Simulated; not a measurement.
**Where Al_i (8-fold void) puts its levels in the gap of Al2O3 (R-3c)**

Wanted: the transition levels of a self-interstitial in Al2O3 (R-3c), from a cell of 80 host atoms with 1 Al put in.

Main program and level: unnamed code; place-levels on PBEsol runs: charge-transition levels and formation energies with image-charge correction and potential alignment at the atomic sites; PAW set soft_1.

Experimental background.

“Multi-petahertz electron interference in Cr:Al2O3 solid-state material” (2018, pmc:5906618) quotes from earlier work for Al2O3, alpha (corundum) (high-purity reference sample): band gap (optical band gap of host from absorption) 8.7 eV [literature value quoted for a high-purity sample; optical absorption edge, temperature …].

## 1. Set-up

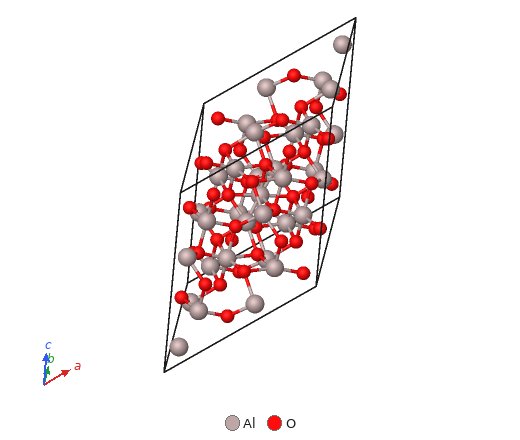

The starting structure, seen slightly off an axis (aluminium light grey, oxygen red). Bonds to atoms that aren't drawn are left out.

The cell holds 81 atoms: 33 Al and 48 O. Cell: a = 10.278 Å, b = 10.278 Å, c = 10.278 Å, α = 55.3°, β = 55.3°, γ = 55.3°. It derives from Al2O3 (space group R-3c). Nearest the centre at fractional (0.495, 0.496, 0.009): Al81 at 0.00 Å, Al63 at 1.93 Å, Al12 at 1.93 Å, O47 at 1.93 Å, O10 at 1.93 Å, O59 at 1.98 Å, O28 at 1.98 Å, O75 at 2.04 Å.

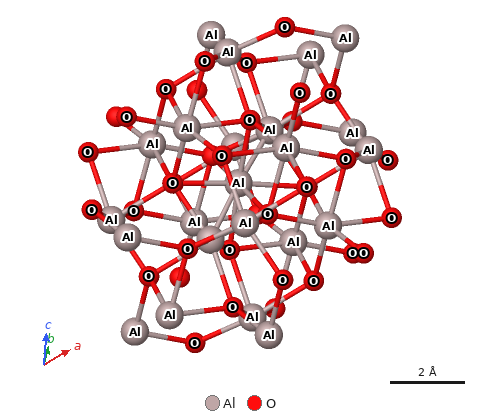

The atoms within 5 Å of the centre.

Coordinates:

```xyz
81
Lattice="4.7733 2.7559 8.6752 -4.7733 2.7559 8.6752 0.0000 -5.5117 8.6752" Properties=species:S:1:pos:R:3 pbc="T T T"
Al    0.0000    0.0000    8.4317
Al    0.0000    0.0000   11.0876
Al    0.0000    0.0000    1.9253
Al    0.0000    0.0000    4.5811
O     0.9268   -1.3779    5.4220
O     1.6567    0.1137    7.5908
O    -1.6567   -0.1137    5.4220
O     0.7299    1.4916    5.4220
O    -0.7299   -1.4916    7.5908
O    -0.9268    1.3779    7.5908
Al    0.0000   -2.7559   12.7694
Al    0.0000   -2.7559   15.4252
Al    0.0000   -2.7559    6.2629
Al    0.0000   -2.7559    8.9188
O     0.9268   -4.1338    9.7597
O     1.6567   -2.6422   11.9285
O    -1.6567   -2.8696    9.7597
O     0.7299   -1.2642    9.7597
O    -0.7299   -4.2475   11.9285
O    -0.9268   -1.3779   11.9285
Al   -2.3867    1.3779   12.7694
Al   -2.3867    1.3779   15.4252
Al   -2.3867    1.3779    6.2629
Al   -2.3867    1.3779    8.9188
O    -1.4598    0.0000    9.7597
O    -0.7299    1.4916   11.9285
O    -4.0434    1.2642    9.7597
O    -1.6567    2.8696    9.7597
O    -3.1166   -0.1137   11.9285
O    -3.3135    2.7559   11.9285
Al   -2.3867   -1.3779   17.1070
Al   -2.3867   -1.3779   19.7628
Al   -2.3867   -1.3779   10.6005
Al   -2.3867   -1.3779   13.2564
O    -1.4598   -2.7559   14.0973
O    -0.7299   -1.2642   16.2661
O    -4.0434   -1.4916   14.0973
O    -1.6567    0.1137   14.0973
O    -3.1166   -2.8696   16.2661
O    -3.3135    0.0000   16.2661
Al    2.3867    1.3779   12.7694
Al    2.3867    1.3779   15.4252
Al    2.3867    1.3779    6.2629
Al    2.3867    1.3779    8.9188
O     3.3135    0.0000    9.7597
O     4.0434    1.4916   11.9285
O     0.7299    1.2642    9.7597
O     3.1166    2.8696    9.7597
O     1.6567   -0.1137   11.9285
O     1.4598    2.7559   11.9285
Al    2.3867   -1.3779   17.1070
Al    2.3867   -1.3779   19.7628
Al    2.3867   -1.3779   10.6005
Al    2.3867   -1.3779   13.2564
O     3.3135   -2.7559   14.0973
O     4.0434   -1.2642   16.2661
O     0.7299   -1.4916   14.0973
O     3.1166    0.1137   14.0973
O     1.6567   -2.8696   16.2661
O     1.4598    0.0000   16.2661
Al    0.0000    2.7559   17.1070
Al    0.0000    2.7559   19.7628
Al    0.0000    2.7559   10.6005
Al    0.0000    2.7559   13.2564
O     0.9268    1.3779   14.0973
O     1.6567    2.8696   16.2661
O    -1.6567    2.6422   14.0973
O     0.7299    4.2475   14.0973
O    -0.7299    1.2642   16.2661
O    -0.9268    4.1338   16.2661
Al    0.0000    0.0000   21.4446
Al    0.0000    0.0000   24.1004
Al    0.0000    0.0000   14.9382
Al    0.0000    0.0000   17.5940
O     0.9268   -1.3779   18.4349
O     1.6567    0.1137   20.6037
O    -1.6567   -0.1137   18.4349
O     0.7299    1.4916   18.4349
O    -0.7299   -1.4916   20.6037
O    -0.9268    1.3779   20.6037
Al   -0.0052    2.6795    8.6753
```

Known beforehand: the electronic dielectric constant, (3.29, 3.29, 3.26), and the static one, (9.66, 9.66, 11.75), from a response run on this crystal (DFPT, PBEsol) at that run's own cell.

The cell's shortest repeat is 9.5 Å.

## 2. Charge states

A transition level is the Fermi level at which two charge states cost the same, so each charge needs its own total energy, at its own relaxed structure.

Each atom starts 0.05 Å or so off its site in a random direction. Forces are taken at one point at (¼, ¼, ¼). The cell holds 1 electron fewer than the neutral one, with a uniform background that keeps it neutral on the whole.

The sampling was tested on the host first: at the k-points planned (1x1x1 shifted 0.25 0.25 0.25) its energy lies 0.004 eV an atom from the dense-mesh value, under the bound of 0.02 eV set for this test; that bounds the host's error, not the defect's.

One of the inputs; charge, spin and start change from state to state.

qp1.relax/input.yaml

```yaml
crystal:
  lattice:
    - [2.38665266, 1.37793456, 4.33762254]
    - [-2.38665266, 1.37793456, 4.33762254]
    - [0.0, -2.75586912, 4.33762254]
  atoms:
    - { symbol: Al, position: [0.6479532, 0.6479532, 0.6479532] }
    - { symbol: Al, position: [0.8520468, 0.8520468, 0.8520468] }
    - { symbol: Al, position: [0.1479532, 0.1479532, 0.1479532] }
    - { symbol: Al, position: [0.3520468, 0.3520468, 0.3520468] }
    - { symbol: O, position: [0.44416831, 0.05583169, 0.75] }
    - { symbol: O, position: [0.94416831, 0.25, 0.55583169] }
    - { symbol: O, position: [0.05583169, 0.75, 0.44416831] }
    - { symbol: O, position: [0.75, 0.44416831, 0.05583169] }
    - { symbol: O, position: [0.25, 0.55583169, 0.94416831] }
    - { symbol: O, position: [0.55583169, 0.94416831, 0.25] }
  supercell: [2, 2, 2]
  defects:
    - { interstitial: { symbol: Al, position: [0.494839, 0.495925, 0.009237] } }
total_charge: 1
basis:
  ecutwfc: 420
  xc_grid: 2
hamiltonian:
  xc: pbesol
  pseudopotentials: { kind: paw, paw: { folder: soft_1 }, xc_functional: pbe }
kpoints:
  mp_grid: { grid: [1, 1, 1], shift: [0.25, 0.25, 0.25] }
scf:
  occupations: { method: fixed }
  max_iter: 100
output:
  forces: true
  charged_corrections: { epsilon: [3.29, 3.29, 3.26], static_epsilon: [9.66, 9.66, 11.75] }
relax:
  f_tol: 0.02
  max_steps: 80
  random_displacement: { amplitude: 0.05, seed: 5294 }
checkpoint:
  write: "../qp1.relax.run"
  compress: false
  write_wavefunctions: true
  write_every: 100000
```

The run is started by

```bash
> dft run input.yaml --threads 4 --pin off --max-ram 7536MiB --backend cpu --events-out ev --progress --plain --runs-dir out
```

Defect states can disperse in a cell of this size, so the energy is taken again at a 2×2×2 shifted mesh, on the relaxed structure.

The run of this state that the levels use, under PBEsol:

qp1.point/input.yaml

```yaml
crystal:
  checkpoint: "../qp1.relax.run"
  host: checkpoint
total_charge: 1
basis:
  ecutwfc: 420
  xc_grid: 2
hamiltonian:
  xc: pbesol
  pseudopotentials: { kind: paw, paw: { folder: soft_1 }, xc_functional: pbe }
kpoints:
  mp_grid: { grid: [2, 2, 2], shift: [0.5, 0.5, 0.5] }
scf:
  occupations: { method: fermi_dirac, width: 0.01 }
  max_iter: 100
output:
  forces: true
  eigenvalues: true
  charged_corrections:
    epsilon: [3.29, 3.29, 3.26]
    static_epsilon: [9.66, 9.66, 11.75]
    defect_position: [0.494839, 0.495925, 0.009237]
  eigenstates: { localisation: true }
  populations: true
  band_densities: [{ bands: [v1, v1] }, { bands: [c1, c1] }]
  write_density: true
  write_potential: true
  volumetric_format: npy
checkpoint:
  read: "../qp1.relax.run"
  write: "../qp1.point.run"
  compress: false
  write_wavefunctions: false
  write_every: 100000
```

Relaxations under PBEsol at one point at (¼, ¼, ¼); times on 4 threads of Arm Neoverse V1, shared host:

| charge | moment (μB) | occupations | outcome | steps | largest displacement against the far atoms (Å) | time |
| --- | --- | --- | --- | --- | --- | --- |
| 0 | 1 | fixed | converged | 17 | 0.47 | 4.4 min |
| +1 | 0 | fixed | converged | 7 | 0.40 | 58 s |
| +2 | 1 | fixed | converged | 6 | 0.40 | 98 s |
| +3 | 0 | fixed | converged | 5 | 0.39 | 43 s |

Single points under PBEsol at a 2×2×2 shifted mesh; times on 4 threads of Arm Neoverse V1, shared host:

| charge | moment (μB) | occupations | outcome | time |
| --- | --- | --- | --- | --- |
| 0 | 1 | fermi-dirac | converged | 2.2 min |
| +1 | 0 | fermi-dirac | converged | 71 s |
| +2 | 1 | fermi-dirac | converged | 2.2 min |
| +3 | 0 | fermi-dirac | converged | 71 s |

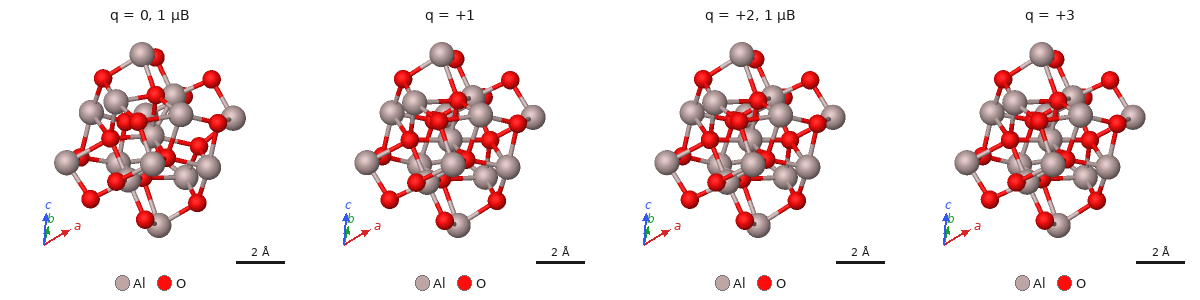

The structures near the centre after relaxation with PBEsol, by charge.

Distances (Å) from Al81 to the nearest atoms after relaxation with PBEsol:

| charge | moment (μB) | 1. | 2. | 3. | 4. | 5. | 6. |
| --- | --- | --- | --- | --- | --- | --- | --- |
| 0 | 1 | O 1.94 | O 1.95 | O 1.95 | O 2.13 | O 2.14 | O 2.16 |
| +1 | 0 | O 1.87 | O 1.87 | O 1.87 | O 1.87 | O 1.87 | O 1.87 |
| +2 | 1 | O 1.87 | O 1.87 | O 1.87 | O 1.87 | O 1.87 | O 1.87 |
| +3 | 0 | O 1.87 | O 1.87 | O 1.87 | O 1.87 | O 1.87 | O 1.87 |

## 3. place-levels, PBEsol

A charged cell interacts with its images and the background, and its potential has another zero than the host's. place-levels removes the first by a point-charge model, screened by the static dielectric constant since the ions have relaxed around the charge, and the second by comparing potentials at atoms far from the defect.

The host is a run of the defect-free crystal in the same cutoffs, grids and k-points, so that basis and sampling errors cancel in part in the differences. The host is run in a cell of 10 atoms on a matching mesh. Its band edges are searched through the zone by a band path, so the gap is smaller than, or equal to, that on the mesh. Chemical potentials are energies per atom of Al (fcc), run with the same functional and cutoff.

levels.point.yaml

```yaml
host:
  run: host.point.run
states: [q0_M1.point.run, qp1.point.run, qp2_M1.point.run, qp3.point.run]
geometry_from:
  q0_M1.point.run: q0_M1.relax.run
  qp1.point.run: qp1.relax.run
  qp2_M1.point.run: qp2_M1.relax.run
  qp3.point.run: qp3.relax.run
  host.point.run: host.relax.run
chemical_potentials:
  Al:
    energy: -524.554572
    dataset: <sha256 of the dataset>
epsilon: [3.29, 3.29, 3.26]
static_epsilon: [9.66, 9.66, 11.75]
vertical:
  - { from: qp1.point.run, to: qp1.point_neutral.run }
  - { from: qp2_M1.point.run, to: qp2_M1.point_neutral.run }
  - { from: qp3.point.run, to: qp3.point_neutral.run }
```

The run is started by

```bash
> dft place-levels levels.point.yaml -- --threads 4 --pin off --max-ram 7536MiB
```

Numbers of over 12 decimals in the logs are rounded to 6 here.

Log:

```text
[... repeated set-up lines and file paths are left out, and long positions are rounded to six places ...]
(+3/+2) 5.858 eV above the valence edge, 0.180 eV under the conduction edge; not on the lower envelope
(+2/+1) 6.053 eV above the valence edge (+6.199 eV without the band-filling correction), in the conduction band; not on the lower envelope
(+1/0) 5.492 eV above the valence edge (+5.346 eV without the band-filling correction), 0.546 eV under the conduction edge; not on the lower envelope
(+3/0) 5.801 eV above the valence edge, 0.237 eV under the conduction edge: charges between them are lowest nowhere
formation energy of charge +3: -5.680 eV with the Fermi level at the valence edge
formation energy of charge +2: +0.178 eV with the Fermi level at the valence edge
formation energy of charge +1: +6.231 eV with the Fermi level at the valence edge
formation energy of charge 0: +11.722 eV with the Fermi level at the valence edge
vertical +1 to 0: no energy, since no alignment is typed
  the change from vertical[0].from (qp1.point.run) to vertical[0].to (qp1.point_neutral.run): by its potential at epsilon [3.29, 3.29, 3.26] it stands at 0.500 0.500 1.000, with an rms radius of about 6.5 Å (3.7 3.7 3.7 Å across the planes of the cell's [...]
vertical +2 to 0: no energy, since no alignment is typed
  the change from vertical[1].from (qp2_M1.point.run) to vertical[1].to (qp2_M1.point_neutral.run): by its potential at epsilon [3.29, 3.29, 3.26] it stands at 0.500 0.500 1.000, with an rms radius of about 5.4 Å (3.1 3.1 3.1 Å across the planes of the cell's [...]
vertical +3 to 0: no energy, since no alignment is typed
  the change from vertical[2].from (qp3.point.run) to vertical[2].to (qp3.point_neutral.run): by its potential at epsilon [3.29, 3.29, 3.26] it stands at 0.500 0.500 1.000, with an rms radius of about 5.1 Å (2.9 2.9 2.9 Å across the planes of the cell's [...]
  edges by pbesol, gap 6.038 eV; the host is sampled to repeats of 19.09 Å
  the defect's cells are sampled to repeats of 19.09 Å, like sampling
  charge +3: -44383.9136 eV with its correction of +2.570 eV, at epsilon [9.66, 9.66, 11.75], aligned at sites: +0.1702 eV, mean over 28 atomic sites at or beyond 4.77 Å from the defect at [0.4948, 0.4959, 0.0092], with +0.000000 for the charge's moments and [...]
  charge +2: -44370.5506 eV with its correction of +1.383 eV, at epsilon [9.66, 9.66, 11.75], aligned at sites: +0.2341 eV, mean over 28 atomic sites at or beyond 4.77 Å from the defect at [0.4948, 0.4959, 0.0092], with +0.000000 for the charge's moments and [...]
  charge +1: -44356.8463 eV with its correction of +0.533 eV, at epsilon [9.66, 9.66, 11.75], aligned at sites: +0.3046 eV, mean over 28 atomic sites at or beyond 4.77 Å from the defect at [0.4948, 0.4959, 0.0092], with +0.000000 for the charge's moments and [...]
  charge 0: +0.000 eV for its dipole among its images, +0.000 omitted
  of states[3] (qp3.point.run): it parts from the run at its places by a charge that spreads by about 2.9 Å along one vector (1.4 Å or more is wide), by its potential at epsilon [3.29, 3.29, 3.26], taken for that of held ions (one typed too small widens it), [...]
  of states[2] (qp2_M1.point.run): it parts from the run at its places by a charge that spreads by about 3.1 Å along one vector (1.4 Å or more is wide), by its potential at epsilon [3.29, 3.29, 3.26], taken for that of held ions (one typed too small widens [...]
  of states[1] (qp1.point.run): it parts from the run at its places by a charge that spreads by about 3.7 Å along one vector (1.4 Å or more is wide), by its potential at epsilon [3.29, 3.29, 3.26], taken for that of held ions (one typed too small widens it), [...]
  of states[0] (q0_M1.point.run): its alignment with the host at atomic sites is doubtful: the mean over the far sites moves by -0.0677 eV from their farther parts to their nearer, more than 0.05 eV. [...]
  of vertical[0].from (qp1.point.run): its displacements don't fall off away from the defect: farther atoms stand 0.029 Å off the host's places. [...]
  of vertical[0].to (qp1.point_neutral.run): its displacements don't fall off away from the defect: farther atoms stand 0.029 Å off the host's places. [...]
  of vertical[1].from (qp2_M1.point.run): its displacements don't fall off away from the defect: farther atoms stand 0.03 Å off the host's places. [...]
  of vertical[1].to (qp2_M1.point_neutral.run): its displacements don't fall off away from the defect: farther atoms stand 0.03 Å off the host's places. [...]
  of vertical[2].from (qp3.point.run): its displacements don't fall off away from the defect: farther atoms stand 0.031 Å off the host's places. [...]
  of vertical[2].to (qp3.point_neutral.run): its displacements don't fall off away from the defect: farther atoms stand 0.031 Å off the host's places. [...]
```

Wall time 0.45 s (4 threads of Arm Neoverse V1, shared host).

Levels between the charges placed, in eV above the valence top:

|  | gap (eV) | (+3/+2) | (+2/+1) | (+1/0) |
| --- | --- | --- | --- | --- |
| PBEsol | 6.04 | 5.86 | 6.05 | 5.49 |

Corrections by state:

| charge | moment (μB) | image terms and alignment (eV) | band filling (eV) | ε used | over the lowest of its charge, as the program ranks them, band filling apart (eV) |
| --- | --- | --- | --- | --- | --- |
| +3 | 0.0 | 2.570 | - | principal values (9.66, 9.66, 11.75) | 0.000 |
| +2 | 1.0 | 1.383 | - | principal values (9.66, 9.66, 11.75) | 0.000 |
| +1 | 0.0 | 0.533 | -0.146 | principal values (9.66, 9.66, 11.75) | 0.000 |
| 0 | 1.0 | 0.000 | - | - | 0.000 |

The charged structures listed were also run neutral, and place-levels reads from each pair, by the potential or the spins, how wide the charge is by which they differ; that can be the carrier of either run.

| charge | rms radius (Å) | spread where it is widest against the cell (Å) | wide from (Å) | reading |
| --- | --- | --- | --- | --- |
| +3 | 5.1 | 2.94 | 1.36 | wide |
| +2 | 5.4 | 3.11 | 1.36 | wide |
| +1 | 6.5 | 3.75 | 1.36 | wide |

The neutral runs of these pairs need not share the spin of the lowest neutral state, and very wide values only mean spread over the cell.

From the program's caveats on the states, each cut to its opening words:

- charge +3: it parts from the run at its places by a charge that spreads by about 2.9 Å along one vector (1.4 Å or more is wide), by its potential at epsilon [3.29, 3.29, [...]
- charge +3: its displacements don't fall off away from the defect: farther atoms stand 0.031 Å off the host's places
- charge +2 (1 μB): it parts from the run at its places by a charge that spreads by about 3.1 Å along one vector (1.4 Å or more is wide), by its potential at epsilon [3.29, 3.29, [...]
- charge +2 (1 μB): its displacements don't fall off away from the defect: farther atoms stand 0.03 Å off the host's places
- charge +2 (1 μB): its moments are held at its close (magnetization.spin_locking), by a field of 0.418 eV a Bohr magneton, and its energy and levels are of the state that this [...]
- charge +1: it parts from the run at its places by a charge that spreads by about 3.7 Å along one vector (1.4 Å or more is wide), by its potential at epsilon [3.29, 3.29, [...]
- charge +1: a band-filling correction moves a carrier to the host's band edge, which changes its energy by -0.146 eV
- charge +1: its displacements don't fall off away from the defect: farther atoms stand 0.029 Å off the host's places
- charge 0 (1 μB): its alignment with the host at atomic sites is doubtful: the mean over the far sites moves by -0.0677 eV from their farther parts to their nearer, more than [...]
- charge 0 (1 μB): its displacements don't fall off away from the defect: farther atoms stand 0.023 Å off the host's places
- charge 0 (1 μB): its moments are held at its close (magnetization.spin_locking), by a field of 0.365 eV a Bohr magneton, and its energy and levels are of the state that this [...]

The host's formation energy from the elements is -3.093 eV per atom; it sets how far the chemical potentials can move.

(Part 1 of 2 ends here.)

[Logs are printed without paths, hosts, clocks, repeated set-up lines and the standing remarks that a program may print on its own settings, such as how far it seeks lower states.]

[Hosts, paths, dates, database ids (printed as entryN), source tags and the programs' standing remarks are cut or masked in the printed files.]

[Where a table of states has a column of steps, it counts the stored structures, which are thinned; the runs took as many ionic steps or more.]

[A defect's name tells the site on which it was built; relaxed atoms can leave that site.]

[For some hosts the program warned that the k-mesh of the response run may be too coarse for force constants and the static dielectric constant; such warnings are not shown here.]
